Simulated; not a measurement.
# The antisite Ba_Sn in BaSnF6 (R-3) at charge −2

How does the lattice of BaSnF6 (R-3) respond to Ba_Sn at charge −2, and which states lie at the filling edge? The model is a cell of 64 host atoms with 1 Sn taken out and 1 Ba put in.

Method: plane-wave PAW DFT, PBEsol; relaxation and single points of a defect supercell at fixed charge in a uniform background.

### Step 1. Starting point

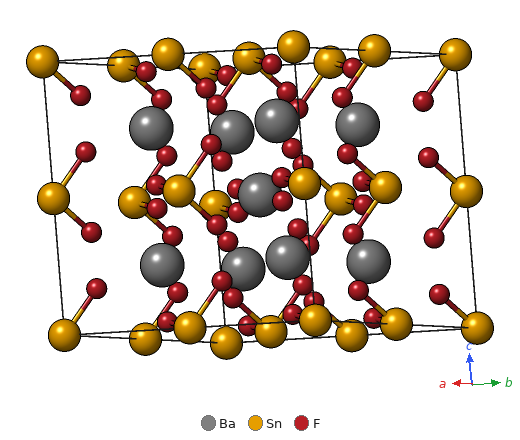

The starting structure, seen from a free direction (barium grey, tin orange, fluorine red). Bonds to atoms that aren't drawn are left out. Some periodic images of atoms are drawn too.

The cell holds 64 atoms: 9 Ba, 7 Sn and 48 F. Its edges and angles: a = 9.874 Å, b = 9.874 Å, c = 9.874 Å, α = 97.5°, β = 97.5°, γ = 97.5°. It derives from BaSnF6 (space group R-3). Nearest the centre at fractional (0.750, 0.750, 0.750): Ba58 at 0.00 Å, F61 at 1.98 Å, F63 at 1.98 Å, F62 at 1.98 Å, F59 at 1.98 Å, F60 at 1.98 Å, F64 at 1.98 Å, F52 at 3.65 Å. The cell carries charge −2.

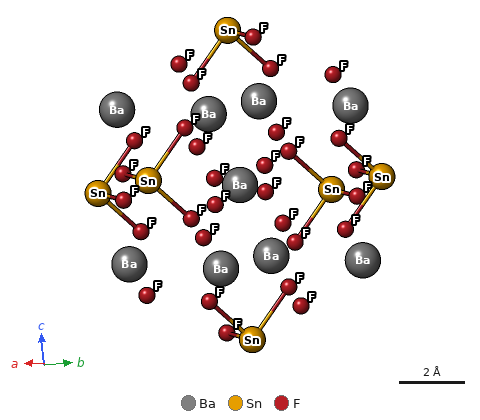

The atoms within 5 Å of the centre.

As a file:

```xyz
64
Lattice="7.4210 4.2845 4.9054 -7.4210 4.2845 4.9054 0.0000 -8.5691 4.9054" Properties=species:S:1:pos:R:3 pbc="T T T"
Ba    0.0000    0.0000    0.0000
Sn    0.0000    0.0000    3.6791
F     0.3280   -1.5173    2.4463
F     1.1500    1.0427    2.4463
F     1.4780   -0.4746    4.9118
F    -1.1500   -1.0427    4.9118
F    -0.3280    1.5173    4.9118
F    -1.4780    0.4746    2.4463
Ba    0.0000   -4.2845    2.4527
Sn    0.0000   -4.2845    6.1318
F     0.3280   -5.8018    4.8990
F     1.1500   -3.2418    4.8990
F     1.4780   -4.7591    7.3646
F    -1.1500   -5.3272    7.3646
F    -0.3280   -2.7673    7.3646
F    -1.4780   -3.8100    4.8990
Ba   -3.7105    2.1423    2.4527
Sn   -3.7105    2.1423    6.1318
F    -3.3825    0.6250    4.8990
F    -2.5605    3.1850    4.8990
F    -2.2325    1.6677    7.3646
F    -4.8605    1.0996    7.3646
F    -4.0385    3.6596    7.3646
F    -5.1885    2.6168    4.8990
Ba   -3.7105   -2.1423    4.9054
Sn   -3.7105   -2.1423    8.5845
F    -3.3825   -3.6596    7.3518
F    -2.5605   -1.0996    7.3518
F    -2.2325   -2.6168    9.8173
F    -4.8605   -3.1850    9.8173
F    -4.0385   -0.6250    9.8173
F    -5.1885   -1.6677    7.3518
Ba    3.7105    2.1423    2.4527
Sn    3.7105    2.1423    6.1318
F     4.0385    0.6250    4.8990
F     4.8605    3.1850    4.8990
F     5.1885    1.6677    7.3646
F     2.5605    1.0996    7.3646
F     3.3825    3.6596    7.3646
F     2.2325    2.6168    4.8990
Ba    3.7105   -2.1423    4.9054
Sn    3.7105   -2.1423    8.5845
F     4.0385   -3.6596    7.3518
F     4.8605   -1.0996    7.3518
F     5.1885   -2.6168    9.8173
F     2.5605   -3.1850    9.8173
F     3.3825   -0.6250    9.8173
F     2.2325   -1.6677    7.3518
Ba    0.0000    4.2845    4.9054
Sn    0.0000    4.2845    8.5845
F     0.3280    2.7673    7.3518
F     1.1500    5.3272    7.3518
F     1.4780    3.8100    9.8173
F    -1.1500    3.2418    9.8173
F    -0.3280    5.8018    9.8173
F    -1.4780    4.7591    7.3518
Ba    0.0000    0.0000    7.3582
Ba    0.0000    0.0000   11.0372
F     0.3280   -1.5173    9.8045
F     1.1500    1.0427    9.8045
F     1.4780   -0.4746   12.2700
F    -1.1500   -1.0427   12.2700
F    -0.3280    1.5173   12.2700
F    -1.4780    0.4746    9.8045
```

Known beforehand: the electronic dielectric constant, (2.44, 2.44, 2.55), and the static one, (10.54, 10.54, 10.08), from a response run on this crystal (DFPT, PBEsol) at that run's own cell.

The cell's shortest repeat is 9.9 Å.

### Step 2. Relaxation, PBEsol

Each atom starts 0.05 Å or so off its site in a random direction: a symmetric start keeps its symmetry, and would miss off-centre moves and Jahn–Teller distortions. Forces are taken at one point at (¼, ¼, ¼). The cell holds 2 electrons more than the neutral one, with a uniform background that keeps it neutral on the whole.

Contents of qm2.relax/input.yaml:

```yaml
crystal:
  lattice:
    - [3.71051528, 2.14226698, 2.45272063]
    - [-3.71051528, 2.14226698, 2.45272063]
    - [0.0, -4.28453401, 2.45272058]
  atoms:
    - { symbol: Ba, position: [0.0, 0.0, 0.0] }
    - { symbol: Sn, position: [0.5, 0.5, 0.5] }
    - { symbol: F, position: [0.25862019, 0.17021854, 0.56854978] }
    - { symbol: F, position: [0.56854978, 0.25862019, 0.17021854] }
    - { symbol: F, position: [0.82978146, 0.43145022, 0.74137981] }
    - { symbol: F, position: [0.43145022, 0.74137981, 0.82978146] }
    - { symbol: F, position: [0.74137981, 0.82978146, 0.43145022] }
    - { symbol: F, position: [0.17021854, 0.56854978, 0.25862019] }
  supercell: [2, 2, 2]
  defects: [{ substitution: { at: 57, symbol: Ba } }]
total_charge: -2
basis:
  ecutwfc: 420
  xc_grid: 2
hamiltonian:
  xc: pbesol
kpoints:
  mp_grid: { grid: [1, 1, 1], shift: [0.25, 0.25, 0.25] }
scf:
  occupations: { method: fixed }
  max_iter: 100
output:
  forces: true
  charged_corrections:
    epsilon: [2.44, 2.44, 2.55]
    static_epsilon: [10.54, 10.54, 10.08]
relax:
  f_tol: 0.02
  max_steps: 80
  random_displacement: { amplitude: 0.05, seed: 6409 }
checkpoint:
  write: "../qm2.relax.run"
  compress: false
  write_wavefunctions: true
  write_every: 100000
```

Started as:

```console
dft run input.yaml --threads 4 --pin off --max-ram 7536MiB --backend cpu --events-out ev --progress --plain --runs-dir out
```

Numbers of over 12 decimals in the logs are rounded to 6 here.

The log of the run:

```text
[... repeated set-up lines and file paths are left out, and long positions are rounded to six places ...]
Engine: dft, aarch64-unknown-linux-gnu
Pseudopotentials: kind: paw
Pseudopotential: Ba, paw, valence charge 10, recommended cutoff 420 eV (normal), Ba.paw
Pseudopotential: Sn, paw, valence charge 14, recommended cutoff 420 eV (normal), Sn.paw
Pseudopotential: F, paw, valence charge 7, recommended cutoff 420 eV (normal), F.paw
Functional definition: PBEsol
  exchange = pbesol_x
  correlation = pbesol_c
Crystal: 64 atoms, lattice volume = 935.830 Å³
Basis set: ecut = 420 eV, 18341 PW (Γ), exchange–correlation on 144×144×144 points (8 copies of the dense FFT grid, shifted against one another)
Bands: 327, of which v1, the nominal top of the filled ones, is band 263 counted from 1 (262 counted from 0)
Symmetry: 1 space group operations
k-points: 1
Non-local potential: Ba, projectors of the file, l = 0: 3, l = 1: 2, l = 2: 2, l = 3: 2
Non-local potential: Sn, projectors of the file, l = 0: 2, l = 1: 2, l = 2: 2, l = 3: 2
Non-local potential: F, projectors of the file, l = 0: 2, l = 1: 2, l = 2: 1
PAW form: soft (Blöchl's): semilocal exchange-correlation on the pseudo side does not see the compensation charge
PAW frozen core: Ba, regenerated for the run's functional, and the local potential with it (the file was generated under x = pbe(κ = 0.804, μ = 0.219515), c = pbe(β = 0.066725))
PAW frozen core: Sn, regenerated for the run's functional, and the local potential with it (the file was generated under x = pbe(κ = 0.804, μ = 0.219515), c = pbe(β = 0.066725))
PAW frozen core: F, regenerated for the run's functional, and the local potential with it (the file was generated under x = pbe(κ = 0.804, μ = 0.219515), c = pbe(β = 0.066725))
PAW one-centre angular grid: Ba, 194 points (default); XC on 64 Gauss nodes
PAW one-centre angular grid: Sn, 590 points (default); XC on 64 Gauss nodes
PAW one-centre angular grid: F, 110 points (default); XC on 64 Gauss nodes
Initial density: superposition of atomic densities (neutral atoms scaled as one to the charged cell's electrons: chi_scale 0, normalization atom), corrected by the library's trained network
Initial wavefunctions: pseudopotential atomic-orbital guess
Functional: x = pbesol(κ = 0.804, μ = 0.123457), c = pbesol(β = 0.046)
SCF iter   1: F=—  HF=-132875.134277 eV  |F-HF|=—  |Δ(HF+E_count)|=         —  Δρ=3.15e-2  dr2=1.17e1  ethr=1.77e-3  ⟨swp⟩=5.0  Hψ=1325  notcnv=0  defer=62
preconditioner: auto → Resta (q_TF=auto, 2.479 Å⁻¹)  ε∞=3.4  [insulator: Δε(μ)=2.796 eV  Ē_g=18.131 eV  n_scr=224 (ndim 8)  ℏωp=27.8 eV  f_vac=0.062  ε∞_Penn≈3.4]
SCF iter   2: F=—  HF=-132871.709333 eV  |F-HF|=—  |Δ(HF+E_count)|=    3.42e0  Δρ=9.97e-3  dr2=1.87e0  ethr=1.77e-3  ⟨swp⟩=2.0  Hψ=505  notcnv=0  defer=57
SCF iter   3: F=—  HF=-132871.309224 eV  |F-HF|=—  |Δ(HF+E_count)|=   4.00e-1  Δρ=1.02e-2  dr2=1.50e0  ethr=3.55e-4  ⟨swp⟩=3.0  Hψ=527  notcnv=0  defer=61
SCF iter   4: F=—  HF=-132871.295835 eV  |F-HF|=—  |Δ(HF+E_count)|=   1.34e-2  Δρ=5.22e-3  dr2=6.52e-1  ethr=2.85e-4  ⟨swp⟩=2.0  Hψ=492  notcnv=0  defer=62
SCF iter   5: F=—  HF=-132871.233713 eV  |F-HF|=—  |Δ(HF+E_count)|=   6.21e-2  Δρ=2.70e-3  dr2=2.50e-1  ethr=1.24e-4  ⟨swp⟩=2.0  Hψ=286  notcnv=0  defer=57
SCF iter   6: F=—  HF=-132871.207069 eV  |F-HF|=—  |Δ(HF+E_count)|=   2.66e-2  Δρ=1.08e-3  dr2=1.46e-2  ethr=4.75e-5  ⟨swp⟩=2.0  Hψ=353  notcnv=0  defer=62
SCF iter   7: F=—  HF=-132871.206612 eV  |F-HF|=—  |Δ(HF+E_count)|=   4.57e-4  Δρ=3.66e-4  dr2=3.58e-3  ethr=2.78e-6  ⟨swp⟩=2.0  Hψ=443  notcnv=0  defer=59
SCF iter   8: F=—  HF=-132871.207199 eV  |F-HF|=—  |Δ(HF+E_count)|=   5.87e-4  Δρ=2.64e-4  dr2=1.80e-3  ethr=6.81e-7  ⟨swp⟩=2.0  Hψ=290  notcnv=0  defer=57
SCF iter   9: F=—  HF=-132871.207087 eV  |F-HF|=—  |Δ(HF+E_count)|=   1.12e-4  Δρ=9.60e-5  dr2=2.40e-4  ethr=3.41e-7  ⟨swp⟩=2.0  Hψ=285  notcnv=0  defer=57
SCF iter  10: F=-132871.207074 eV  HF=-132871.207080 eV  |F-HF|=5.26e-6  |Δ(HF+E_count)|=   7.52e-6  Δρ=2.69e-5  dr2=8.43e-6  ethr=1.90e-9  ⟨swp⟩=3.0  Hψ=1141  notcnv=0
SCF 1 converged in 10 iterations: F = -132871.207074 eV  dr2 = 8.43e-6
  greatest PAW one-centre occupation: 0.998 electrons in one spin orbital (limit 2), on the Sn atom at site 33 (counted from 0), in its partial waves of l = 2
relax step   1: F+E_penalty+E_count = -132871.20707438 eV  Δ(F+E_penalty+E_count) = +0.000e0 eV  max|allowed force component| = 8.339e0 eV/Å  Δτ_max = 0.0000 Å  (10 SCF iters, dr2 threshold 1.00e-5 eV, accepted)
[... the SCF cycles and remarks between the steps are left out from here to the last step ...]
relax step   2: F+E_penalty+E_count = -132880.01124397 eV  Δ(F+E_penalty+E_count) = -8.804e0 eV  max|allowed force component| = 3.891e0 eV/Å  Δτ_max = 0.1987 Å  (7 SCF iters, dr2 threshold 1.00e-4 eV, accepted)
relax step   3: F+E_penalty+E_count = -132883.46492179 eV  Δ(F+E_penalty+E_count) = -3.454e0 eV  max|allowed force component| = 9.068e-1 eV/Å  Δτ_max = 0.1958 Å  (6 SCF iters, dr2 threshold 1.00e-4 eV, accepted)
relax step   4: F+E_penalty+E_count = -132884.22210474 eV  Δ(F+E_penalty+E_count) = -7.572e-1 eV  max|allowed force component| = 2.221e-1 eV/Å  Δτ_max = 0.2000 Å  (6 SCF iters, dr2 threshold 5.14e-5 eV, accepted)
relax step   5: F+E_penalty+E_count = -132884.36334533 eV  Δ(F+E_penalty+E_count) = -1.412e-1 eV  max|allowed force component| = 1.040e-1 eV/Å  Δτ_max = 0.2000 Å  (7 SCF iters, dr2 threshold 3.08e-6 eV, accepted)
relax step   6: F+E_penalty+E_count = -132884.39495259 eV  Δ(F+E_penalty+E_count) = -3.161e-2 eV  max|allowed force component| = 5.858e-2 eV/Å  Δτ_max = 0.0333 Å  (7 SCF iters, dr2 threshold 6.76e-7 eV, accepted)
relax step   7: F+E_penalty+E_count = -132884.39586206 eV  Δ(F+E_penalty+E_count) = -9.095e-4 eV  max|allowed force component| = 9.038e-3 eV/Å  Δτ_max = 0.0086 Å  (5 SCF iters, dr2 threshold 7.52e-7 eV, accepted)
iter 1 solved again at ethr=8.96e-11 eV; its pass at ethr=3.10e-3 eV (dr2=4.71e-7 eV) is discarded
SCF iter   1: F=—  HF=-132884.395912 eV  |F-HF|=—  |Δ(HF+E_count)|=         —  Δρ=7.05e-6  dr2=4.72e-7  ethr=8.96e-11  ⟨swp⟩=1.0  Hψ=803  notcnv=0  defer=57
SCF iter   2: F=—  HF=-132884.395862 eV  |F-HF|=—  |Δ(HF+E_count)|=   4.96e-5  Δρ=3.41e-6  dr2=1.66e-7  ethr=8.96e-11  ⟨swp⟩=2.0  Hψ=527  notcnv=0  defer=57
SCF iter   3: F=-132884.395862 eV  HF=-132884.395862 eV  |F-HF|=3.99e-9  |Δ(HF+E_count)|=   4.97e-8  Δρ=2.36e-6  dr2=5.03e-8  ethr=1.90e-11  ⟨swp⟩=4.0  Hψ=1000  notcnv=0
SCF 8 converged in 3 iterations: F = -132884.395862 eV  dr2 = 5.03e-8
relax step   8: F+E_penalty+E_count = -132884.39586217 eV  Δ(F+E_penalty+E_count) = -1.056e-7 eV  max|allowed force component| = 8.850e-3 eV/Å  Δτ_max = 0.0000 Å  (3 SCF iters, accepted)
NSCF: frozen V_eff on 1 k-points
the band table was solved once a step of the walk had ended and its energy, with any forces and stress, was formed, with the checks that follow a solve (1468 applications of the Hamiltonian). They found nothing against the state; [...]
SCF converged after 3 iterations
Free energy (F): -132884.395862 eV
Harris-Foulkes:  -132884.395862 eV  (|F-HF|=3.99e-9)
Internal energy: -132884.395862 eV  (E = F + TS)
E sigma→0 (E₀):  -132884.395862 eV
Fermi energy:    4.650065 eV
--- Per-component energies (eV) ---
  E_band       = -2619.865273
  E_kinetic    = 12769.797664
  E_local      = -39307.764701  (includes V_loc(G=0)·N_el)
  E_nonlocal   = 3879.986787
  E_hartree    = 16462.751680
  E_xc         = -7927.694319
  E_vxc        = -6769.163924  (∫ρ·V_xc dr)
  E_paw        = -84108.752256  (= ΣΔE_a)
  E_vpaw       = -6118.325463  (= ΣTr[D̂ρ^β])
  E_aug_tail   = 0.097378  (compensation charges beyond the density's cutoff)
  E_ewald      = -34658.212119
  E_core_change = 5.394023  (= ΣΔE_core)
  E_smearing   = -0.000000  (= −TS)
  E_closure    = -0.000000  (closes the sum)
  E_deformation_potential = -29.345954  (in the stress; not in F)
  Σ components = -132884.395862   (vs F -132884.395862, Δ=0.00e0)
--- Forces (eV/Å), atoms counted from 1 ---
  atom   1  Ba     0.00099461    -0.00000285     0.00763319
  atom   2  Sn     0.00075529    -0.00073249     0.00009832
  [... 29 atoms left out ...]
  atom  32  F      0.00001013    -0.00053207    -0.00049344
  [... 10 atoms left out ...]
  atom  43  F      0.00059129     0.00062582    -0.00058564
  [... 8 atoms left out ...]
  atom  52  F     -0.00050210     0.00014249    -0.00103524
  [... 5 atoms left out ...]
  atom  58  Ba    -0.00092088     0.00018631    -0.00042346
  atom  59  F      0.00116758    -0.00498058    -0.00017526
  atom  60  F      0.00213426     0.00244700    -0.00060134
  atom  61  F      0.00355653    -0.00119558     0.00167936
  atom  62  F     -0.00358093    -0.00249521     0.00036577
  atom  63  F     -0.00074376     0.00593446     0.00062838
  atom  64  F     -0.00394037     0.00093842    -0.00112191
  max |Σ_I F_I| component: 3.33e-5 eV/Å
--- Charged-cell corrections in eV (Makov–Payne, q = -2.000 e, ε = [10.540, 10.540, 10.080]) ---
  F (periodic)     = -132884.395862  (uncorrected; the corrections below are reported, never added to it)
  E_corr1          = +0.806604  (monopole, q²α_M/2ε̄L, of the cell on which ε is isotropic)
  F Makov-Payne    = -132883.589258  (F + E_corr1; no measured alignment; for a localised charge, not one spread in a band: unchecked)
  no potential alignment in this run, which stands beside a crystal: run the host's input off dft write-host-input, and read the two finished runs by dft place-levels (neither reads a slab, a wire or a sheet, whose cell leaves a vacuum)
--- Band table (eV) ---
  k-point 0: bands = ["-19.5832", "-19.5677", "-19.5673", "-19.5396", [... 319 left out ...] "14.9358", "14.9361", "15.0263", "15.1972"]
--- Relaxed structure (8 steps of the walk, 8 accepted, 0 SCFs on fresh bases) ---
  F+E_penalty+E_count = -132884.39586217 eV   max|allowed force component| = 8.850e-3 eV/Å
  atoms:
    - { symbol: Ba, position: [-0.004752, -0.004585, -0.004661] }
    - { symbol: Sn, position: [0.249837, 0.249907, 0.249873] }
    [... 29 atoms left out ...]
    - { symbol: F, position: [0.079257, 0.786060, 0.637720] }
    [... 10 atoms left out ...]
    - { symbol: F, position: [0.637588, 0.079535, 0.786111] }
    [... 8 atoms left out ...]
    - { symbol: F, position: [0.786013, 0.637789, 0.079323] }
    [... 5 atoms left out ...]
    - { symbol: Ba, position: [0.749932, 0.749685, 0.749998] }
    - { symbol: F, position: [0.596948, 0.537201, 0.773445] }
    - { symbol: F, position: [0.773473, 0.597231, 0.537170] }
    - { symbol: F, position: [0.962603, 0.726156, 0.902619] }
    - { symbol: F, position: [0.726192, 0.902608, 0.962474] }
    - { symbol: F, position: [0.902414, 0.962450, 0.726289] }
    - { symbol: F, position: [0.537367, 0.773584, 0.597240] }
```

Wall time 1.7 min (4 threads of Arm Neoverse V2, shared host); peak memory 2 GiB; 6.3 min of CPU time.

Relaxation path:

| step | energy less that of the first step (eV) | largest force component (eV/Å) |
| --- | --- | --- |
| 1 | 0.0000 | 8.3391 |
| 2 | -8.8042 | 3.8908 |
| 3 | -12.2578 | 0.9068 |
| 4 | -13.0150 | 0.2221 |
| 5 | -13.1563 | 0.1040 |
| 6 | -13.1879 | 0.0586 |
| 7 | -13.1888 | 0.0090 |
| 8 | -13.1888 | 0.0089 |

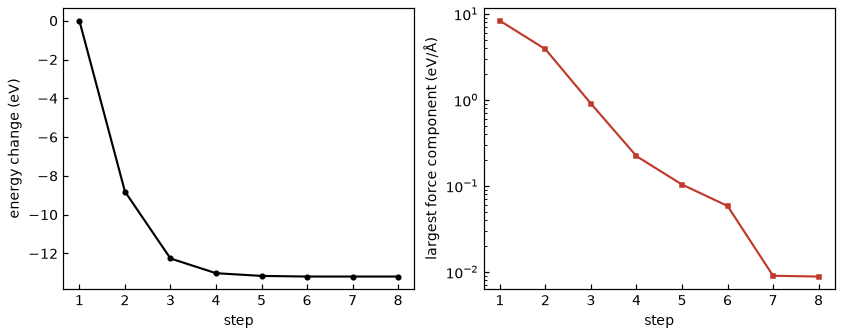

Energy and largest force along the relaxation.

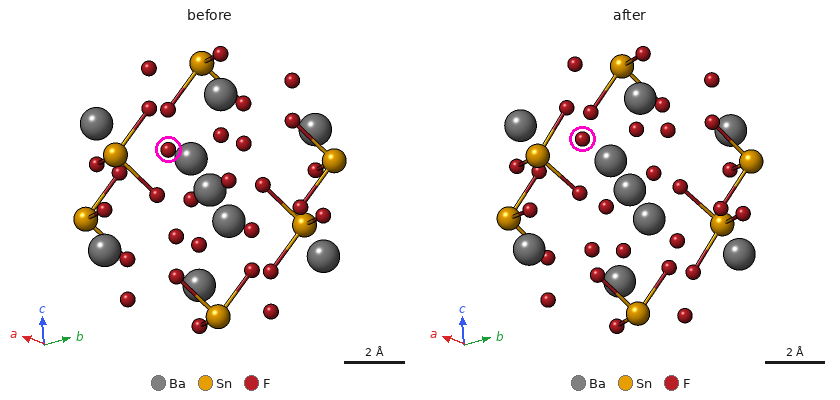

Before and after: the atoms that start within 5 Å of the centre. F61, which moves most, is ringed if it is among them.

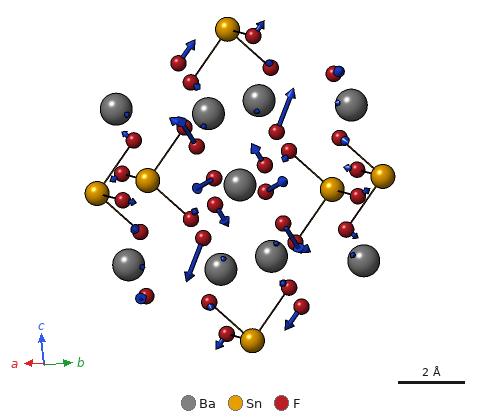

Displacements in the relaxation from the typed sites near the centre, exaggerated, the mean shift taken out; the longest in the cell stands for 0.52 Å.

The atoms that moved most (Å, from the sites as typed, ahead of the random displacement, the mean shift of all atoms taken out):

| atom | dx | dy | dz | length |
| --- | --- | --- | --- | --- |
| F61 | 0.278 | -0.025 | 0.444 | 0.524 |
| F59 | 0.116 | -0.251 | -0.445 | 0.524 |
| F60 | 0.159 | 0.227 | -0.443 | 0.523 |
| F62 | -0.158 | -0.226 | 0.443 | 0.522 |
| F63 | -0.117 | 0.249 | 0.443 | 0.521 |
| F64 | -0.274 | 0.024 | -0.442 | 0.521 |
| F15 | -0.161 | 0.081 | -0.230 | 0.292 |
| F24 | -0.150 | -0.098 | 0.230 | 0.292 |

The largest force component ends at 0.0089 eV/Å, within the tolerance of 0.02 eV/Å. The energy fell by 13.19 eV, counted from the randomly displaced start.

Neighbours of Ba58 at the end:

| atom | distance (Å) |
| --- | --- |
| F61 | 2.476 |
| F59 | 2.476 |
| F60 | 2.476 |
| F63 | 2.477 |
| F62 | 2.477 |
| F64 | 2.477 |
| F47 | 3.557 |
| F52 | 3.557 |
| F32 | 3.559 |
| F29 | 3.562 |
| F54 | 3.564 |
| F43 | 3.564 |
| Ba1 | 3.612 |
| Ba57 | 3.612 |

[end of part 1 of 2]

[Logs are printed without paths, hosts, clocks, repeated set-up lines and the standing remarks that a program may print on its own settings, such as how far it seeks lower states.]

[Hosts, paths, dates, database ids (printed as entryN), source tags and the programs' standing remarks are cut or masked in the printed files.]

[A defect's name tells the site on which it was built; relaxed atoms can leave that site.]

[For some hosts the program warned that the k-mesh of the response run may be too coarse for force constants and the static dielectric constant; such warnings are not shown here.]
